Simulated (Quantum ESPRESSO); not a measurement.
# Band extrema and thermoelectric coefficients of Ca2Pb, part 4 of 7

Aim: where do the bands of Ca2Pb have their extrema, how heavy are electrons and holes, and what Seebeck coefficient follows?

Quantum ESPRESSO 7.5; DFT PBEsol, scalar-relativistic, plane waves, PseudoDojo stringent norm-conserving pseudopotentials.

So far, gap on the ground-state mesh (eV): step 2 (a first look on a coarse mesh) 0.621; step 3 (relaxing the structure) 0.622. The relaxed cell has a = 7.528 Å (conventional setting).

## 5. Bands over the whole zone

Transport needs the bands over the whole zone. They are solved at fixed density on 14×14×14 points, with empty bands.

Contents of nscf.in:

```
&CONTROL
  verbosity = 'high'
  calculation = 'nscf'
  prefix      = 'x'
  outdir      = './tmp'
  pseudo_dir  = './pseudo'
/
&SYSTEM
  nbnd = 30
  ibrav       = 0
  nat         = 3
  ntyp        = 2
  ecutwfc     = 88.0
  occupations = 'fixed'
/
&ELECTRONS
  diago_full_acc = .true.
  diago_thr_init = 1.0d-9
  conv_thr         = 1.0d-12
  mixing_beta      = 0.7
  electron_maxstep = 100
/
ATOMIC_SPECIES
 Ca     40.0780  Ca.upf
 Pb    207.2000  Pb.upf
CELL_PARAMETERS angstrom
     0.000000000    3.764193452    3.764193452
     3.764193452    0.000000000    3.764193452
     3.764193452    3.764193452    0.000000000
ATOMIC_POSITIONS crystal
 Ca     0.750000000   0.750000000   0.750000000
 Ca     0.250000000   0.250000000   0.250000000
 Pb     0.000000000   0.000000000   0.000000000
K_POINTS automatic
 14 14 14 0 0 0
```

Command:

```
$ OMP_NUM_THREADS=1 mpirun -n 4 pw.x -nk 4 -in nscf.in > nscf.out
```

The program printed:

```text
[banner, memory and clock lines left out]
Program PWSCF v.7.5

     Atomic positions and unit cell read from directory:
     ./tmp/x.save/

     Message from routine setup:
     using ibrav=0 with symmetry is DISCOURAGED, use correct ibrav instead

     G-vector sticks info

     bravais-lattice index     =            0
     lattice parameter (alat)  =      10.0597  a.u.
     unit-cell volume          =     719.8507 (a.u.)^3
     number of atoms/cell      =            3
     number of atomic types    =            2
     number of electrons       =        42.00
     number of Kohn-Sham states=           30
     kinetic-energy cutoff     =      88.0000  Ry
     charge density cutoff     =     352.0000  Ry
     Exchange-correlation= PBESOL
                           (   1   4  10   8   0   0   0)

     celldm(1)=  10.059718  celldm(2)=   0.000000  celldm(3)=   0.000000
     celldm(4)=   0.000000  celldm(5)=   0.000000  celldm(6)=   0.000000

     crystal axes: (cart. coord. in units of alat)
               a(1) = (   0.000000   0.707107   0.707107 )
               a(2) = (   0.707107   0.000000   0.707107 )
               a(3) = (   0.707107   0.707107   0.000000 )

     reciprocal axes: (cart. coord. in units 2 pi/alat)
               b(1) = ( -0.707107  0.707107  0.707107 )
               b(2) = (  0.707107 -0.707107  0.707107 )
               b(3) = (  0.707107  0.707107 -0.707107 )

     PseudoPot. # 1 for Ca read from file:
     ./pseudo/Ca.upf
     Pseudo is Norm-conserving + core correction, Zval = 10.0
     Using radial grid of 1746 points,  6 beta functions with:
                l(1) =   0
                l(2) =   0
                l(3) =   1
                l(4) =   1
                l(5) =   2
                l(6) =   2

     PseudoPot. # 2 for Pb read from file:
     ./pseudo/Pb.upf
     Pseudo is Norm-conserving + core correction, Zval = 22.0
     Using radial grid of 1678 points,  6 beta functions with:
                l(1) =   0
                l(2) =   0
                l(3) =   1
                l(4) =   1
                l(5) =   2
                l(6) =   2

     atomic species   valence    mass     pseudopotential
     Ca               10.00    40.07800     Ca( 1.00)
     Pb               22.00   207.20000     Pb( 1.00)

     48 Sym. Ops., with inversion, found

   Cartesian axes

     site n.     atom                  positions (alat units)
         1        Ca     tau(   1) = (   1.0606602   1.0606602   1.0606602  )
         2        Ca     tau(   2) = (   0.3535534   0.3535534   0.3535534  )
         3        Pb     tau(   3) = (   0.0000000   0.0000000   0.0000000  )

   Crystallographic axes

     site n.     atom                  positions (cryst. coord.)
         1        Ca     tau(   1) = (  0.7500000  0.7500000  0.7500000  )
         2        Ca     tau(   2) = (  0.2500000  0.2500000  0.2500000  )
         3        Pb     tau(   3) = (  0.0000000  0.0000000  0.0000000  )

     number of k points=   104
                       cart. coord. in units 2pi/alat
        k(    1) = (   0.0000000   0.0000000   0.0000000), wk =   0.0007289
        k(    2) = (   0.0505076   0.0505076  -0.0505076), wk =   0.0058309
        k(    3) = (   0.1010153   0.1010153  -0.1010153), wk =   0.0058309
        k(    4) = (   0.1515229   0.1515229  -0.1515229), wk =   0.0058309
        k(    5) = (   0.2020305   0.2020305  -0.2020305), wk =   0.0058309
        k(    6) = (   0.2525381   0.2525381  -0.2525381), wk =   0.0058309
        [...]

                       cryst. coord.
        k(    1) = (   0.0000000   0.0000000   0.0000000), wk =   0.0007289
        k(    2) = (  -0.0000000  -0.0000000   0.0714286), wk =   0.0058309
        k(    3) = (  -0.0000000  -0.0000000   0.1428571), wk =   0.0058309
        k(    4) = (  -0.0000000  -0.0000000   0.2142857), wk =   0.0058309
        k(    5) = (  -0.0000000  -0.0000000   0.2857143), wk =   0.0058309
        k(    6) = (   0.0000000   0.0000000   0.3571429), wk =   0.0058309
        [...]

     Dense  grid:    80251 G-vectors     FFT dimensions: (  64,  64,  64)

     Dynamical RAM for                 wfc:       4.59 MB

     Dynamical RAM for     wfc (w. buffer):       4.59 MB

     Dynamical RAM for           str. fact:       2.45 MB

     Dynamical RAM for           local pot:       0.00 MB

     Dynamical RAM for          nlocal pot:       8.27 MB

     Dynamical RAM for                qrad:       3.01 MB

     Dynamical RAM for          rho,v,vnew:       9.67 MB

     Dynamical RAM for           G-vectors:       5.20 MB

     Dynamical RAM for          h,s,v(r/c):       0.16 MB

     Dynamical RAM for          <psi|beta>:       0.02 MB

     Dynamical RAM for                 psi:       9.19 MB

     Dynamical RAM for                hpsi:       9.19 MB

     Dynamical RAM for      wfcinit/wfcrot:       9.21 MB

     The potential is recalculated from file :
     ./tmp/x.save/charge-density

     Starting wfcs are   23 randomized atomic wfcs +    7 random wfcs

     Band Structure Calculation
     Davidson diagonalization with overlap

     Computing kpt #:     1  of    26 on this pool

     Computing kpt #:     2  of    26 on this pool

     Computing kpt #:     3  of    26 on this pool

     Computing kpt #:     4  of    26 on this pool

     Computing kpt #:     5  of    26 on this pool

     Computing kpt #:     6  of    26 on this pool

     Computing kpt #:     7  of    26 on this pool

     Computing kpt #:     8  of    26 on this pool

     Computing kpt #:     9  of    26 on this pool

     Computing kpt #:    10  of    26 on this pool

     Computing kpt #:    11  of    26 on this pool

     Computing kpt #:    12  of    26 on this pool

     Computing kpt #:    13  of    26 on this pool

     Computing kpt #:    14  of    26 on this pool

     Computing kpt #:    15  of    26 on this pool

     Computing kpt #:    16  of    26 on this pool

     Computing kpt #:    17  of    26 on this pool

     Computing kpt #:    18  of    26 on this pool

     Computing kpt #:    19  of    26 on this pool

     Computing kpt #:    20  of    26 on this pool

     Computing kpt #:    21  of    26 on this pool

     Computing kpt #:    22  of    26 on this pool

     Computing kpt #:    23  of    26 on this pool

     Computing kpt #:    24  of    26 on this pool

     Computing kpt #:    25  of    26 on this pool

     Computing kpt #:    26  of    26 on this pool

     ethr =  1.00E-09,  avg # of iterations = 49.9

     End of band structure calculation

          k = 0.0000 0.0000 0.0000 (  9985 PWs)   bands (ev):

  -131.4237 -73.0388 -73.0388 -73.0388 -33.9963 -33.9725 -15.1188 -15.1188
   -15.1188 -15.0256 -15.0256 -15.0256  -8.4527  -8.4527  -8.4527  -8.4194
    -8.4194  -1.0146   6.5800   6.5800   6.5800   7.8184   8.7069   8.7069
    11.4575  11.4575  11.4575  11.7833  11.7833  11.7833

          k = 0.0505 0.0505-0.0505 (  9958 PWs)   bands (ev):

  -131.4237 -73.0388 -73.0388 -73.0388 -33.9960 -33.9728 -15.1176 -15.1176
   -15.1175 -15.0273 -15.0268 -15.0268  -8.4533  -8.4528  -8.4528  -8.4193
    -8.4193  -0.9942   6.3614   6.5917   6.5917   8.0922   8.7151   8.7151
    11.2406  11.3410  11.3410  11.6183  11.6392  11.6392

          k = 0.1010 0.1010-0.1010 (  9994 PWs)   bands (ev):

  -131.4237 -73.0388 -73.0388 -73.0388 -33.9951 -33.9737 -15.1142 -15.1142
   -15.1141 -15.0320 -15.0304 -15.0304  -8.4551  -8.4531  -8.4531  -8.4190
    -8.4190  -0.9360   5.9627   6.6244   6.6244   8.6348   8.7421   8.7421
    10.8274  11.0784  11.0784  11.2372  11.4115  11.4115

          k = 0.1515 0.1515-0.1515 (  9994 PWs)   bands (ev):

  -131.4237 -73.0388 -73.0388 -73.0388 -33.9936 -33.9751 -15.1088 -15.1088
   -15.1087 -15.0393 -15.0361 -15.0361  -8.4576  -8.4535  -8.4535  -8.4187
    -8.4187  -0.8490   5.5748   6.6712   6.6712   8.7941   8.7941   9.1531
    10.4619  10.7988  10.7988  10.8457  11.1597  11.1597

     [... levels at further points cut ...]
          k =-0.7071 0.3030-0.0000 ( 10058 PWs)   bands (ev):

  -131.4237 -73.0388 -73.0388 -73.0388 -33.9851 -33.9833 -15.1421 -15.1348
   -15.0857 -15.0610 -15.0136 -15.0091  -8.4640  -8.4612  -8.4561  -8.4180
    -8.4160  -0.4133   5.3226   5.7079   6.4229   8.0509   9.1652   9.2502
     9.9691  10.3069  10.3933  11.0145  11.2166  12.2259

     highest occupied, lowest unoccupied level (ev):     6.8088    7.4303

     XML data file, pseudopotentials, collected wavefunctions
```

It took 81 s on 4 MPI ranks of Arm Neoverse V2, shared host; peak memory 0.1 GiB; 5.4 min of CPU time.

Numbers from this step:

```yaml
gap_on_the_band_mesh: 0.6215 eV
```

## 6. Bands along a path

The levels are followed along a path through the zone.

A path through the symmetry points, for the eye.

bands.in, as its differences from nscf.in of step 5:

```diff
@@ -2,3 +2,3 @@
   verbosity = 'high'
-  calculation = 'nscf'
+  calculation = 'bands'
   prefix      = 'x'
@@ -33,3 +33,12 @@
  Pb     0.000000000   0.000000000   0.000000000
-K_POINTS automatic
- 14 14 14 0 0 0
+K_POINTS crystal
+ 50
+   0.000000000  0.000000000  0.000000000 1
+   0.062500000  0.000000000  0.062500000 1
+   0.125000000  0.000000000  0.125000000 1
+   0.187500000  0.000000000  0.187500000 1
+   0.250000000  0.000000000  0.250000000 1
+   0.312500000  0.000000000  0.312500000 1
+   0.375000000  0.000000000  0.375000000 1
+   0.437500000  0.000000000  0.437500000 1
+      [... 42 more points cut here ...]
```

Command:

```
$ OMP_NUM_THREADS=1 mpirun -n 4 pw.x -nk 4 -in bands.in > bands.out
```

The program printed:

```text
[banner, memory and clock lines left out]
Program PWSCF v.7.5

     Atomic positions and unit cell read from directory:
     ./tmp/x.save/

     Message from routine setup:
     using ibrav=0 with symmetry is DISCOURAGED, use correct ibrav instead

     G-vector sticks info

     bravais-lattice index     =            0
     lattice parameter (alat)  =      10.0597  a.u.
     unit-cell volume          =     719.8507 (a.u.)^3
     number of atoms/cell      =            3
     number of atomic types    =            2
     number of electrons       =        42.00
     number of Kohn-Sham states=           30
     kinetic-energy cutoff     =      88.0000  Ry
     charge density cutoff     =     352.0000  Ry
     Exchange-correlation= PBESOL
                           (   1   4  10   8   0   0   0)

     celldm(1)=  10.059718  celldm(2)=   0.000000  celldm(3)=   0.000000
     celldm(4)=   0.000000  celldm(5)=   0.000000  celldm(6)=   0.000000

     crystal axes: (cart. coord. in units of alat)
               a(1) = (   0.000000   0.707107   0.707107 )
               a(2) = (   0.707107   0.000000   0.707107 )
               a(3) = (   0.707107   0.707107   0.000000 )

     reciprocal axes: (cart. coord. in units 2 pi/alat)
               b(1) = ( -0.707107  0.707107  0.707107 )
               b(2) = (  0.707107 -0.707107  0.707107 )
               b(3) = (  0.707107  0.707107 -0.707107 )

     PseudoPot. # 1 for Ca read from file:
     ./pseudo/Ca.upf
     Pseudo is Norm-conserving + core correction, Zval = 10.0
     Using radial grid of 1746 points,  6 beta functions with:
                l(1) =   0
                l(2) =   0
                l(3) =   1
                l(4) =   1
                l(5) =   2
                l(6) =   2

     PseudoPot. # 2 for Pb read from file:
     ./pseudo/Pb.upf
     Pseudo is Norm-conserving + core correction, Zval = 22.0
     Using radial grid of 1678 points,  6 beta functions with:
                l(1) =   0
                l(2) =   0
                l(3) =   1
                l(4) =   1
                l(5) =   2
                l(6) =   2

     atomic species   valence    mass     pseudopotential
     Ca               10.00    40.07800     Ca( 1.00)
     Pb               22.00   207.20000     Pb( 1.00)

     48 Sym. Ops., with inversion, found

   Cartesian axes

     site n.     atom                  positions (alat units)
         1        Ca     tau(   1) = (   1.0606602   1.0606602   1.0606602  )
         2        Ca     tau(   2) = (   0.3535534   0.3535534   0.3535534  )
         3        Pb     tau(   3) = (   0.0000000   0.0000000   0.0000000  )

   Crystallographic axes

     site n.     atom                  positions (cryst. coord.)
         1        Ca     tau(   1) = (  0.7500000  0.7500000  0.7500000  )
         2        Ca     tau(   2) = (  0.2500000  0.2500000  0.2500000  )
         3        Pb     tau(   3) = (  0.0000000  0.0000000  0.0000000  )

     number of k points=    50
                       cart. coord. in units 2pi/alat
        k(    1) = (   0.0000000   0.0000000   0.0000000), wk =   0.0400000
        k(    2) = (   0.0000000   0.0883883   0.0000000), wk =   0.0400000
        k(    3) = (   0.0000000   0.1767767   0.0000000), wk =   0.0400000
        k(    4) = (  -0.0000000   0.2651650   0.0000000), wk =   0.0400000
        k(    5) = (   0.0000000   0.3535534   0.0000000), wk =   0.0400000
        k(    6) = (   0.0000000   0.4419417  -0.0000000), wk =   0.0400000
        [...]

                       cryst. coord.
        k(    1) = (   0.0000000   0.0000000   0.0000000), wk =   0.0400000
        k(    2) = (   0.0625000   0.0000000   0.0625000), wk =   0.0400000
        k(    3) = (   0.1250000   0.0000000   0.1250000), wk =   0.0400000
        k(    4) = (   0.1875000   0.0000000   0.1875000), wk =   0.0400000
        k(    5) = (   0.2500000   0.0000000   0.2500000), wk =   0.0400000
        k(    6) = (   0.3125000   0.0000000   0.3125000), wk =   0.0400000
        [...]

     Dense  grid:    80251 G-vectors     FFT dimensions: (  64,  64,  64)

     Dynamical RAM for                 wfc:       4.59 MB

     Dynamical RAM for     wfc (w. buffer):       4.59 MB

     Dynamical RAM for           str. fact:       2.45 MB

     Dynamical RAM for           local pot:       0.00 MB

     Dynamical RAM for          nlocal pot:       8.27 MB

     Dynamical RAM for                qrad:       3.01 MB

     Dynamical RAM for          rho,v,vnew:       9.67 MB

     Dynamical RAM for           G-vectors:       5.20 MB

     Dynamical RAM for          h,s,v(r/c):       0.16 MB

     Dynamical RAM for          <psi|beta>:       0.02 MB

     Dynamical RAM for                 psi:       9.19 MB

     Dynamical RAM for                hpsi:       9.19 MB

     Dynamical RAM for      wfcinit/wfcrot:       9.21 MB

     The potential is recalculated from file :
     ./tmp/x.save/charge-density

     Starting wfcs are   23 randomized atomic wfcs +    7 random wfcs

     Band Structure Calculation
     Davidson diagonalization with overlap

     Computing kpt #:     1  of    13 on this pool

     Computing kpt #:     2  of    13 on this pool

     Computing kpt #:     3  of    13 on this pool

     Computing kpt #:     4  of    13 on this pool

     Computing kpt #:     5  of    13 on this pool

     Computing kpt #:     6  of    13 on this pool

     Computing kpt #:     7  of    13 on this pool

     Computing kpt #:     8  of    13 on this pool

     Computing kpt #:     9  of    13 on this pool

     Computing kpt #:    10  of    13 on this pool

     Computing kpt #:    11  of    13 on this pool

     Computing kpt #:    12  of    13 on this pool

     Computing kpt #:    13  of    13 on this pool

     ethr =  1.00E-09,  avg # of iterations = 54.3

     End of band structure calculation

          k = 0.0000 0.0000 0.0000 (  9985 PWs)   bands (ev):

  -131.4237 -73.0388 -73.0388 -73.0388 -33.9963 -33.9725 -15.1188 -15.1188
   -15.1188 -15.0256 -15.0256 -15.0256  -8.4527  -8.4527  -8.4527  -8.4194
    -8.4194  -1.0146   6.5800   6.5800   6.5800   7.8184   8.7069   8.7069
    11.4575  11.4575  11.4575  11.7833  11.7833  11.7833

          k = 0.0000 0.0884 0.0000 (  9957 PWs)   bands (ev):

  -131.4237 -73.0388 -73.0388 -73.0388 -33.9960 -33.9728 -15.1191 -15.1191
   -15.1145 -15.0304 -15.0253 -15.0253  -8.4533  -8.4528  -8.4528  -8.4194
    -8.4192  -0.9938   6.3647   6.5876   6.5876   8.0990   8.7086   8.7207
    11.2041  11.3162  11.3162  11.6189  11.7275  11.7275

          k = 0.0000 0.1768 0.0000 ( 10013 PWs)   bands (ev):

  -131.4237 -73.0388 -73.0388 -73.0388 -33.9951 -33.9737 -15.1202 -15.1202
   -15.1023 -15.0438 -15.0244 -15.0244  -8.4550  -8.4532  -8.4532  -8.4193
    -8.4188  -0.9336   5.9759   6.6089   6.6089   8.5858   8.7605   8.7871
    10.5965  11.0542  11.0542  11.5871  11.5871  11.5889

          k =-0.0000 0.2652 0.0000 ( 10025 PWs)   bands (ev):

  -131.4237 -73.0388 -73.0388 -73.0388 -33.9938 -33.9749 -15.1217 -15.1217
   -15.0840 -15.0640 -15.0231 -15.0231  -8.4576  -8.4538  -8.4538  -8.4192
    -8.4181  -0.8414   5.6036   6.6395   6.6395   8.5419   8.8221   9.4252
     9.9817  10.8052  10.8052  11.3988  11.3988  11.5876

     [... levels at further points cut ...]
          k = 0.0000 0.7071 0.0000 ( 10086 PWs)   bands (ev):

  -131.4237 -73.0388 -73.0388 -73.0388 -33.9881 -33.9803 -15.1485 -15.1284
   -15.1284 -15.0176 -15.0176 -15.0050  -8.4689  -8.4561  -8.4561  -8.4189
    -8.4151  -0.4145   4.7787   6.7517   6.7517   7.4303   8.3974   9.1165
    10.3190  10.3190  10.7210  10.7210  11.6054  12.1768

     XML data file, pseudopotentials, collected wavefunctions
```

Elapsed: 44 s, on 4 MPI ranks; peak memory 0.1 GiB; 2.9 min of CPU time.

The electronic bands at the labelled points (eV, zero at the Fermi or highest occupied level of the dense run; v1 is the highest filled band, c1 the lowest empty one):

```
    point     v3     v2     v1    c1    c2    c3    c4
        Γ  -0.23  -0.23  -0.23  1.01  1.90  1.90  4.65
        X  -2.03  -0.06  -0.06  0.62  1.59  2.31  3.51
        U  -1.66  -1.01  -0.02  1.03  2.29  2.48  3.08
jump to K  -1.66  -1.01  -0.02  1.03  2.29  2.48  3.08
        Γ  -0.23  -0.23  -0.23  1.01  1.90  1.90  4.65
        L  -2.02   0.00   0.00  2.24  2.33  2.33  2.79
        W  -1.30  -1.30  -0.40  1.27  2.42  2.42  3.14
        X  -2.03  -0.06  -0.06  0.62  1.59  2.31  3.51
```

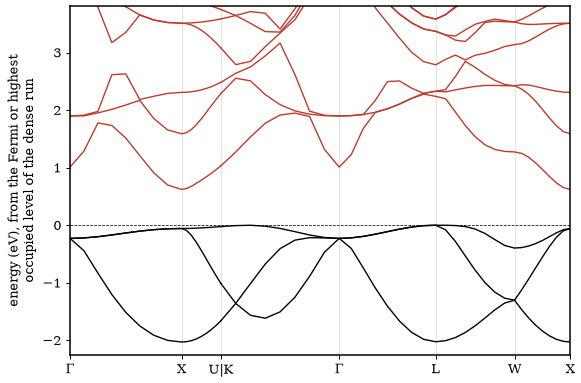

Electronic bands along the path; lines of filled and empty bands in two colours.

The path shows an indirect gap of 0.62 eV (valence top at L, conduction bottom at X). The least direct gap is 0.68 eV.

(Part 4 of 7 ends here.)

[Launcher and loader lines and one remark on files are left out of these logs.]

[Logs are printed without paths, hosts, clocks, repeated set-up lines and the standing remarks that a program may print on its own settings, such as how far it seeks lower states.]

[Hosts, paths, dates, database ids (printed as entryN), source tags and the programs' standing remarks are cut or masked in the printed files.]
